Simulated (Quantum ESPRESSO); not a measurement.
# NiCl₂: moments and energy under compression and expansion

NiCl₂ (space group R3̄m, No. 166), with a = 3.543 Å and c = 17.335 Å. Three magnetic states were followed over a range of volumes, computed with PBE+U in Quantum ESPRESSO (a plane-wave cutoff of 544 eV and 8 × 8 × 8 k-points), with U = 6 eV on Ni d; the cell was scaled and nothing relaxed.

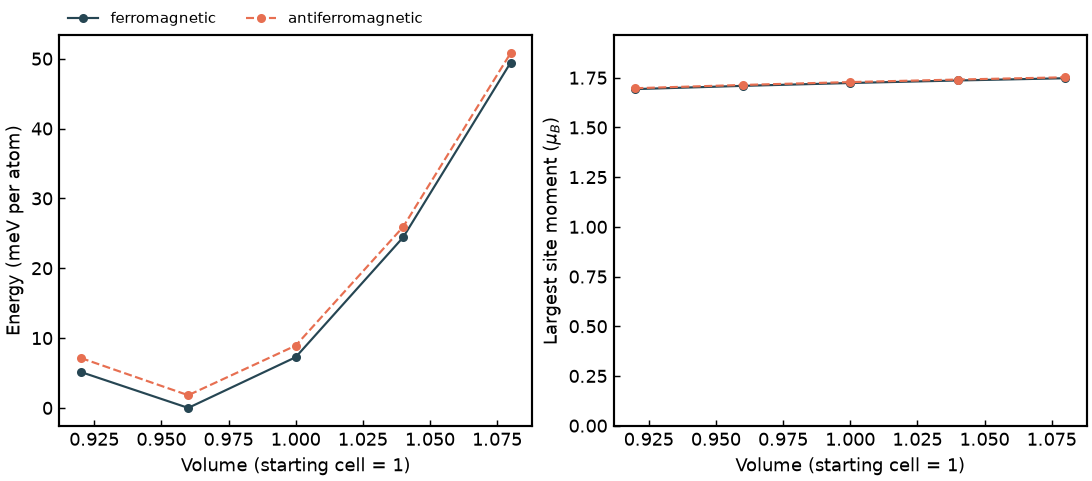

In the antiferromagnetic state 4 of 6 magnetic neighbours at 3.54 Å are antiparallel. Of the states tried, the ferromagnetic one is lowest at every volume. In the ferromagnetic state the largest moment grows from 1.69 to 1.75 μB as the cell expands from 0.92 to 1.08. A run without spin lies far above, by 821 meV per atom in the starting cell, and isn't drawn. Whether the real crystal orders in this way isn't compared here.

Measured cost of this study's runs, whether or not they are used above (Quantum ESPRESSO's pw.x, SCF, NiCl2, cutoff 544.2 eV), all on 4 MPI ranks of Arm Neoverse V1, shared host:

| level | atoms | k-mesh | runs | wall time |
| --- | --- | --- | --- | --- |
| PBE+U, spin-polarised | 3 | 8×8×8 | 5 | 96 s to 2 min each |
| PBE+U, spin-polarised | 6 | 8×8×4 | 5 | 8.5 to 11 min each |
| PBE+U | 3 | 8×8×8 | 5 | 49 to 57 s each |

[This study's Quantum ESPRESSO runs used version 7.5.]
